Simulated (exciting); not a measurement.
# Core excitons at the S L₂,₃ edge of CdS (Hawleyite), part 2 of 2

Aim: the S L₂,₃ absorption edge of CdS (Hawleyite) with the electron–hole interaction treated explicitly, and what each term of the kernel does.

exciting sodium; X-ray absorption, core-level Bethe-Salpeter equation, exchange and statically screened direct term, Tamm-Dancoff, all-electron LAPW+lo PBE.

So far. Step 6 (Exchange alone): Maxima (height): 6.1 eV (0.33), 12.5 eV (0.81), 14.3 eV (0.80), 15.6 eV (0.82) and 19.3 eV (0.91); 1 lower ones aren't listed. Against the independent-particle run the r.m.s. difference is 4 %. Step 7 (Direct term alone): Maxima (height): 10.4 eV (1.04), 11.6 eV (1.00), 13.5 eV (0.82), 14.9 eV (0.76) and 17.7 eV (0.76); 4 lower ones aren't listed. The spectrum differs from the singlet run by 5 % r.m.s. The highest maximum lies at 10.4 eV (1.04), against 10.5 eV (1.00).

**9. A changed run**

In this try the input is made faulty on purpose, to show what that does.

Input file input.xml:

```
<input>
  <title>CdS</title>
  <structure speciespath="." autormt="false" epslat="1.0e-5">
    <crystal>
      <basevect>0.0000000000 5.5113862415 5.5113862415</basevect>
      <basevect>5.5113862415 0.0000000000 5.5113862415</basevect>
      <basevect>5.5113862415 5.5113862415 0.0000000000</basevect>
    </crystal>
    <species speciesfile="Cd.xml" rmt="2.300">
      <atom coord="0.0000000000 0.0000000000 0.0000000000"/>
    </species>
    <species speciesfile="S.xml" rmt="2.300">
      <atom coord="0.7500000000 0.7500000000 0.7500000000"/>
    </species>
  </structure>
  <groundstate do="skip" xctype="GGA_PBE" ngridk="4 4 4" rgkmax="7" gmaxvr="14" nempty="8" swidth="0.001" maxscl="100" epsengy="1e-5"/>
  <xs xstype="BSE" ngridk="4 4 4" ngridq="4 4 4" vkloff="0.097 0.273 0.493" rgkmax="7" nempty="5" gqmax="3" lmaxapwwf="5" lmaxemat="3" broad="0.01654" tevout="true">
    <energywindow intv="5.069 6.733" points="452"/>
    <screening screentype="full" nempty="42"/>
    <BSE xas="true" xasspecies="2" xasatom="1" xasedge="L23" bsetype="singlet" nstlxas="1 1"/>
    <qpointset>
      <qpoint>0 0 0</qpoint>
    </qpointset>
    <plan>
      <doonly task="writepmatxs"/>
      <doonly task="scrcoulint"/>
    </plan>
  </xs>
</input>
```

Input file input.xml for the exchange start (cutoff and plan only):

```
  gqmax="2.5"
  <plan>
    <doonly task="exccoulint"/>
  </plan>
```

Input file input.xml for the last start (plan only):

```
  <plan>
    <doonly task="bse"/>
  </plan>
```

Launch:

```bash
$ OMP_NUM_THREADS=1 mpirun -n 2 exciting
$ OMP_NUM_THREADS=1 mpirun -n 2 exciting
$ OMP_NUM_THREADS=2 exciting
```

Numbers of over 12 decimals in the logs are rounded to 6 here.

What it wrote:

```text
| EXCITING SODIUM started for task writepmatxs ( 320)                          =
Info(writepmatxs): Momentum matrix elements finished
| EXCITING SODIUM started for task scrcoulint ( 440)                           =
Info(scrcoulintlauncher): Setting up screened Coulomb interaction matrix W.
Info(scrcoulintlauncher): Using momentum transfer vectors from list :   1 to  1
Info(scrcoulintlauncher): Calculating screened Coulomb interaction matrix W
Info(scrcoulintlauncher): Momentum transfer list index: iqmt=  1
[...]
Info(setup_bse_block): Setting up RR part of hamiltonian
Info(setup_bse_block): Singlet spin state
Info(bse): Diagonalizing RR Hamiltonian (TDA)
Info(bse): Invoking Lapack routine ZHEEVR
       384 eigen solutions found in the interval:
         i1=       1 i2=     384
Info(bse): Writing excition energies and oscillator strengths to text file.
Info(makespectrum_dist): Making spectrum using formula for coupling with time reversed AR basis.
Info(makespectrum_dist): Using formalism for vanishing momentum transfer.
Info(writederived): Writing quantities derived from the macroscopic dielectric function.
Info(bselauncher): Spectrum finished for iqmt=  1
Info(bselauncher): All done for BSE type singlet
```

Wall time 3.7 min (2 MPI ranks of Arm Neoverse V1, shared host).

Wall time by task: writepmatxs 5 s, scrcoulint 2.7 min, exccoulint 49 s, bse 1 s.

The input has a fault: far too few conduction bands in the BSE. Against the singlet run the r.m.s. difference is 99 %. The highest maximum lies at 2.0 eV (0.12), against 10.5 eV (1.00). The first bright state moves from 0.21 to 0.24 eV. Transitions to the missing bands are absent and can't mix into the lines that are left.

| E (eV) | first run | this run |
| --- | --- | --- |
| -3.0 | 0.02 | 0.00 |
| -2.0 | 0.02 | 0.01 |
| -1.0 | 0.04 | 0.01 |
| 0.0 | 0.11 | 0.05 |
| 1.0 | 0.22 | 0.11 |
| 2.0 | 0.29 | 0.12 |
| 3.0 | 0.29 | 0.09 |
| 4.0 | 0.35 | 0.04 |
| 5.0 | 0.46 | 0.01 |
| 6.0 | 0.43 | 0.01 |
| 7.0 | 0.43 | 0.00 |
| 8.0 | 0.53 | 0.00 |
| 9.0 | 0.63 | 0.00 |
| 10.0 | 0.91 | 0.00 |
| 11.0 | 0.93 | 0.00 |
| 12.0 | 0.93 | 0.00 |
| 13.0 | 0.77 | 0.00 |
| 14.0 | 0.76 | 0.00 |
| 15.0 | 0.77 | 0.00 |
| 16.0 | 0.63 | 0.00 |
| 17.0 | 0.67 | 0.00 |
| 18.0 | 0.78 | 0.00 |
| 19.0 | 0.70 | 0.00 |
| 20.0 | 0.59 | 0.00 |
| 21.0 | 0.59 | 0.00 |

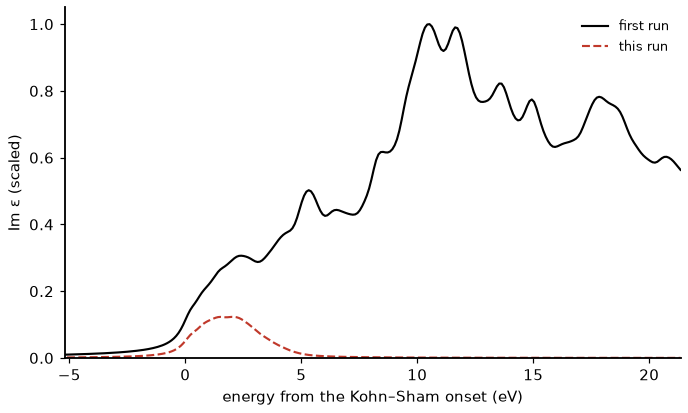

This run beside the first singlet run.

**10. Ground state with other settings**

In this try the input is made faulty on purpose, to show what that does.

Input file input.xml:

```
<input>
  <title>CdS</title>
  <structure speciespath="." autormt="false" epslat="1.0e-5">
    <crystal>
      <basevect>0.0000000000 5.5113862415 5.5113862415</basevect>
      <basevect>5.5113862415 0.0000000000 5.5113862415</basevect>
      <basevect>5.5113862415 5.5113862415 0.0000000000</basevect>
    </crystal>
    <species speciesfile="Cd.xml" rmt="2.300">
      <atom coord="0.0000000000 0.0000000000 0.0000000000"/>
    </species>
    <species speciesfile="S.xml" rmt="2.300">
      <atom coord="0.7500000000 0.7500000000 0.7500000000"/>
    </species>
  </structure>
  <groundstate do="fromscratch" xctype="GGA_PBE" ngridk="4 4 4" rgkmax="7" gmaxvr="14" nempty="8" swidth="0.001" maxscl="3" epsengy="1e-5"/>
</input>
```

Input file SPECIES.xml, added lines:

```
<lo l="L">  <!-- L = 0, 1, 2 -->
  <wf matchingOrder="0" trialEnergy="0.1500" searchE="false"/>
  <wf matchingOrder="1" trialEnergy="0.1500" searchE="false"/>
  <wf matchingOrder="0" trialEnergy="0.9000" searchE="false"/>
</lo>
```

Launch:

```bash
$ OMP_NUM_THREADS=1 mpirun -n 2 exciting
```

What it wrote:

```text
EXCITING SODIUM started
********************************************************************************
* Ground-state run starting from atomic densities                              *
********************************************************************************
+ Starting initialization                                                      +
[... lattice and species ...]
 Spin treatment                             :    spin-unpolarised
 Number of Bravais lattice symmetries       :      48
 Number of crystal symmetries               :      24
 k-point grid                               :       4    4    4
 Total number of k-points                   :      10
 k-point set is reduced with crystal symmetries
 R^MT_min * |G+k|_max (rgkmax)              :       7.00000000
 Species with R^MT_min                      :       1 (Cd)
 Maximum |G+k| for APW functions            :       3.04347826
 Maximum |G| for potential and density      :      14.00000000
 G-vector grid sizes                        :      36    36    36
 Total number of G-vectors                  :   15593
 Maximum angular momentum used for
     APW functions                          :       8
     computing H and O matrix elements      :       8
     potential and density                  :       8
     inner part of muffin-tin               :       2
 Total nuclear charge                       :     -64.00000000
 Total electronic charge                    :      64.00000000
 Total core charge                          :      40.00000000
 Total valence charge                       :      24.00000000
 Number of empty states                     :       8
 Total number of valence states             :      21
 Maximum Hamiltonian size                   :     203
 Maximum number of plane-waves              :     169
 Total number of local-orbitals             :      34
 Exchange-correlation type                  :      20
     Perdew-Burke-Ernzerhof, Phys. Rev. Lett. 77, 3865 (1996)
     Generalised gradient approximation (GGA)
 Smearing scheme                            :    Gaussian
 Smearing width                             :       0.00100000
 Using multisecant Broyden potential mixing
+ Ending initialization                                                        +
********************************************************************************
* Groundstate module started                                                   *
********************************************************************************
 Output level for this task is set to normal
+ Self-consistent loop started                                                 +
 Density and potential initialised from atomic data
+ SCF iteration number :    1                                                  +
 Total energy                               :     -5992.26912023
[...]
Total energy                               :     -5994.77133849
 _______________________________________________________________
 Fermi energy                               :         0.11862690
 Kinetic energy                             :      6269.44698942
 Coulomb energy                             :    -12083.74150029
 Exchange energy                            :      -177.27560257
 Correlation energy                         :        -3.20122505
 DOS at Fermi energy (states/Ha/cell)       :         0.00000000
 Electron charges :
     core                                   :        40.00000000
     core leakage                           :         0.00123095
     valence                                :        24.00000000
     interstitial                           :         3.10098209
     charge in muffin-tin spheres :
                  atom     1    Cd          :        45.91007041
                  atom     2     S          :        14.98894749
     total charge in muffin-tins            :        60.89901791
     total charge                           :        64.00000000
 Estimated fundamental gap                  :         0.05182856
        valence-band maximum at    1      0.0000  0.0000  0.0000
     conduction-band minimum at    1      0.0000  0.0000  0.0000
 RMS change in effective potential (target) :  0.835401E-01  ( 0.100000E-05)
 Absolute change in total energy   (target) :   2.50222      ( 0.100000E-04)
 Charge distance                   (target) :  0.604181E-02  ( 0.100000E-04)
+ Reached self-consistent loops maximum :    3                                 +
 Total energy                               :     -5995.17675679
 _______________________________________________________________
 Fermi energy                               :         0.12063053
 Kinetic energy                             :      6268.82860800
 Coulomb energy                             :    -12083.54821770
 Exchange energy                            :      -177.25516261
 Correlation energy                         :        -3.20198448
 DOS at Fermi energy (states/Ha/cell)       :         0.00000000
 Electron charges :
     core                                   :        40.00000000
     core leakage                           :         0.00122708
     valence                                :        24.00000000
     interstitial                           :         3.14989449
     charge in muffin-tin spheres :
                  atom     1    Cd          :        45.94807291
                  atom     2     S          :        14.90203260
     total charge in muffin-tins            :        60.85010551
     total charge                           :        64.00000000
 Estimated fundamental gap                  :         0.04494498
        valence-band maximum at    1      0.0000  0.0000  0.0000
     conduction-band minimum at    1      0.0000  0.0000  0.0000
+ Self-consistent loop stopped                                                 +
 STATE.OUT is written
********************************************************************************
* Groundstate module stopped                                                   *
********************************************************************************
 Total time spent (seconds)                 :         3.78
- CAUTION! Warnings have been written in file WARNING.OUT !                    -
| EXCITING SODIUM stopped                                                      =
```

Elapsed: 4.5 s, on 2 MPI ranks.

The run stopped without converging, so none of its numbers is a property of the system.

The fault put into the input: the self-consistent loop is cut at three steps.

**11. The levels of theory side by side**

| level | curve passes 0.15 (eV) | highest maximum (eV) | its height |
| --- | --- | --- | --- |
| IP | 2.5 | 19.2 | 0.91 |
| RPA | 2.6 | 19.3 | 0.91 |
| direct only | 0.2 | 10.4 | 1.04 |
| singlet | 0.3 | 10.5 | 1.00 |

| E (eV) | IP | RPA | direct only | singlet |
| --- | --- | --- | --- | --- |
| -2.0 | 0.01 | 0.01 | 0.02 | 0.02 |
| -1.0 | 0.01 | 0.01 | 0.04 | 0.04 |
| 0.0 | 0.02 | 0.02 | 0.12 | 0.11 |
| 1.0 | 0.05 | 0.04 | 0.23 | 0.22 |
| 2.0 | 0.11 | 0.11 | 0.31 | 0.29 |
| 3.0 | 0.19 | 0.18 | 0.31 | 0.29 |
| 4.0 | 0.21 | 0.20 | 0.38 | 0.35 |
| 5.0 | 0.22 | 0.21 | 0.50 | 0.46 |
| 6.0 | 0.34 | 0.32 | 0.45 | 0.43 |
| 7.0 | 0.31 | 0.30 | 0.46 | 0.43 |
| 8.0 | 0.29 | 0.28 | 0.57 | 0.53 |
| 9.0 | 0.37 | 0.35 | 0.68 | 0.63 |
| 10.0 | 0.43 | 0.39 | 0.97 | 0.91 |
| 11.0 | 0.66 | 0.61 | 0.95 | 0.93 |
| 12.0 | 0.76 | 0.71 | 0.92 | 0.93 |
| 13.0 | 0.78 | 0.75 | 0.77 | 0.77 |
| 14.0 | 0.79 | 0.76 | 0.74 | 0.76 |
| 15.0 | 0.74 | 0.72 | 0.75 | 0.77 |
| 16.0 | 0.77 | 0.77 | 0.62 | 0.63 |
| 17.0 | 0.70 | 0.69 | 0.66 | 0.67 |
| 18.0 | 0.74 | 0.72 | 0.75 | 0.78 |
| 19.0 | 0.88 | 0.87 | 0.66 | 0.70 |
| 20.0 | 0.83 | 0.85 | 0.56 | 0.59 |
| 21.0 | 0.82 | 0.84 | 0.56 | 0.59 |

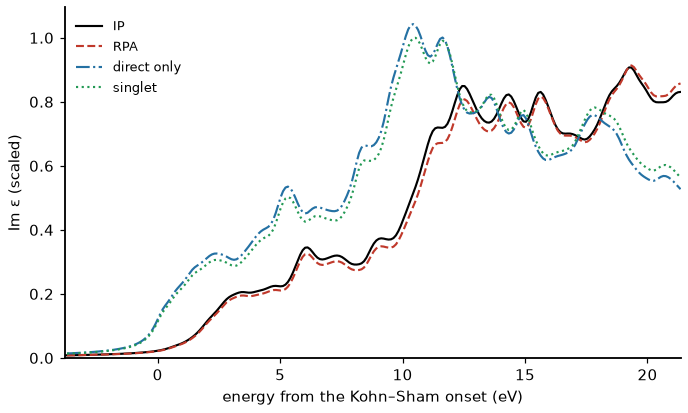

The spectrum at each level.

**12. Outcome**

```
absorber and edge   : S L₂,₃, atom 2
surroundings        : 4 Cd at 2.53 Å (tetrahedral, site symmetry -43m)
first bright state  : 0.21 eV from the Kohn–Sham onset, on this mesh
highest maximum     : 10.5 eV
cost of the BSE run : 27 min on 2 MPI ranks of Arm Neoverse V1, shared host; the last task ran on as many threads
```

In words: Is a core exciton bound? Undecided on this mesh: the first bright state (over 5 % of the brightest) lies at 0.21 eV from the Kohn–Sham onset and at -0.54 eV from the lowest bare transition of its own mesh. Changing the half width (eV) from 0.45 to 1.35 alters the spectrum by 11 % r.m.s. Exchange alone changes the independent-particle spectrum by 4 % r.m.s. Leaving exchange out of the full kernel changes the spectrum by 5 % r.m.s. A mesh of 64 points doesn't converge binding energies, and fine structure above the first lines is partly noise of the mesh. Exchange and the short-range direct term aren't converged in the kernel cutoff. The zero comes from the unshifted 4×4×4 ground-state mesh; it is exact only where the band minimum lies on that mesh. The conduction states carry no spin here, so the exchange coupling to the spinor core hole is only partly held. The Kohn–Sham onset, 150 eV, is no photon energy (tabulated edge of the element: 162.5 eV): the scale needs a rigid shift. No quasiparticle correction widens the gap or stretches the bands. Vibrations and energy-dependent lifetimes are left out. The structure is a published determination, not relaxed.

[Banner, clock and machine lines of the logs are left out without a mark of their own.]

[Logs are printed without paths, hosts, clocks, repeated set-up lines and the standing remarks that a program may print on its own settings, such as how far it seeks lower states.]

[Hosts, paths, dates, database ids (printed as entryN), source tags and the programs' standing remarks are cut or masked in the printed files.]
